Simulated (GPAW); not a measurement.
Consider Na (I4/mmm).

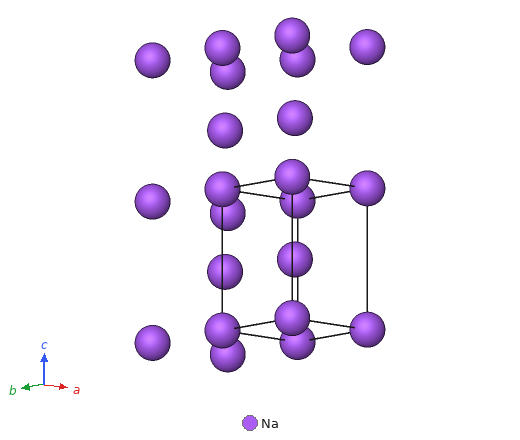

The structure (sodium purple). 1×2×2 conventional cells are drawn. Some periodic images of atoms are drawn too.

```
Na
1.0
    -1.88829    1.88829    2.63728
     1.88829   -1.88829    2.63728
     1.88829    1.88829   -2.63728
Na
1
Direct
  0.00000 0.00000 0.00000
```

Absorber: atom 1, with 8 Na at 3.75 Å and 4 Na at 3.78 Å (cuboctahedral, site symmetry 4/mmm). Method: GPAW, LDA, excited-electron core hole (neutral cell), 8-atom cell with 7.5 Å between holes, 4×4×4 k points, dipole transitions, Gaussian full width 0.9 eV up to 4 eV, rising linearly to 3.5 eV at 25 eV.

This is not the structure that Na takes at ambient pressure and room temperature (bcc); it is a model or a phase of other conditions.

Question: Predict the near-edge structure at the Na K edge.

Main maxima up to 24 eV above the zero (height): 1.2 eV (1.35), 2.6 eV (1.40), 5.1 eV (1.39), 7.0 eV (1.62) and 10.5 eV (1.34). A K edge sees empty p states on the absorber. The total-energy difference is 1075.81 eV. One term is added: -11.92 eV, since the hole is spin-paired here and a spin-polarised one costs that much less in the free atom (computed apart). The photon energy is then 1063.89 eV. The tabulated edge of the element is 1070.8 eV. The functional leaves an error in such absolute values: in the free atom LDA prices this hole 5.9 eV below PBE (computed apart), and PBE is itself good to a few eV.

The Na K spectrum (energy from the lowest empty level; intensity scaled to a mean of 1 over the first 20 eV; polarised curves are means over the symmetry-equivalent atoms):

| E (eV) | isotropic | ε ⊥ c | ε ∥ c |
| --- | --- | --- | --- |
| -2.0 | 0.00 | 0.00 | 0.00 |
| -0.5 | 0.14 | 0.13 | 0.16 |
| 1.0 | 1.25 | 1.26 | 1.24 |
| 2.5 | 1.40 | 1.40 | 1.40 |
| 4.0 | 0.76 | 0.77 | 0.73 |
| 5.5 | 1.27 | 1.26 | 1.28 |
| 7.0 | 1.62 | 1.63 | 1.60 |
| 8.5 | 0.92 | 0.93 | 0.90 |
| 10.0 | 1.28 | 1.29 | 1.25 |
| 11.5 | 1.21 | 1.21 | 1.21 |
| 13.0 | 1.17 | 1.16 | 1.20 |
| 14.5 | 0.87 | 0.86 | 0.88 |
| 16.0 | 0.75 | 0.75 | 0.75 |
| 17.5 | 0.56 | 0.56 | 0.56 |
| 19.0 | 0.47 | 0.46 | 0.47 |
| 20.5 | 0.54 | 0.54 | 0.53 |
| 22.0 | 0.72 | 0.73 | 0.69 |
| 23.5 | 0.83 | 0.84 | 0.82 |
| 25.0 | 0.82 | 0.81 | 0.83 |
| 26.5 | 0.70 | 0.70 | 0.71 |
| 28.0 | 0.64 | 0.65 | 0.64 |
| 29.5 | 0.64 | 0.64 | 0.64 |
| 31.0 | 0.61 | 0.61 | 0.62 |

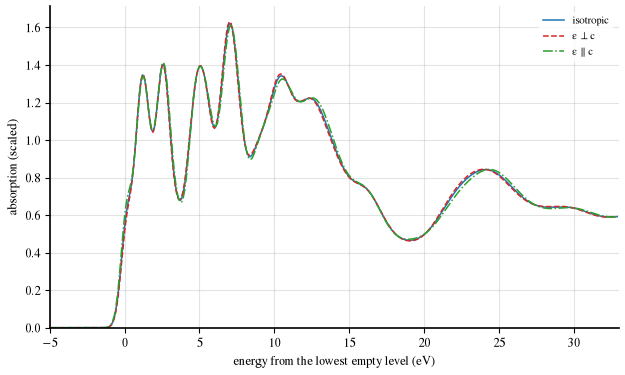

The Na K edge.

The mesh is coarse (0.29 Å⁻¹ between points), so small maxima may be mesh ripples. Lifetime broadening is put in by hand, and intensities beyond about 20 eV depend on it and on the partial waves. The structure is a computed Materials Project entry and may be a hypothetical form.

Wall times of the underlying runs (GPAW, LDA, Na, cutoff 500 eV), all on 4 MPI ranks of Arm Neoverse V2, shared host:

| run | atoms | k-mesh | spectrum's k-mesh | empty bands | core hole | wall time |
| --- | --- | --- | --- | --- | --- | --- |
| SCF | 1 | 9×9×9 | – | – | – | 2.8 s |
| core-level spectrum | 8 | 3×3×3 | 4×4×4 | 181 | XCH | 2.7 min |

[Banner, clock and machine lines of the logs are left out without a mark of their own.]

[Logs are printed without paths, hosts, clocks, repeated set-up lines and the standing remarks that a program may print on its own settings, such as how far it seeks lower states.]

[Hosts, paths, dates, database ids (printed as entryN), source tags and the programs' standing remarks are cut or masked in the printed files.]

[Lists of maxima count a maximum above −3 eV only where it reaches 4 % of the highest in the window and stands out from its surroundings by 2 % of it (1.5 % where it reaches 55 %); shoulders and weaker maxima are passed over, and of the rest the first, up to two pre-edge ones and the few strongest are named.]
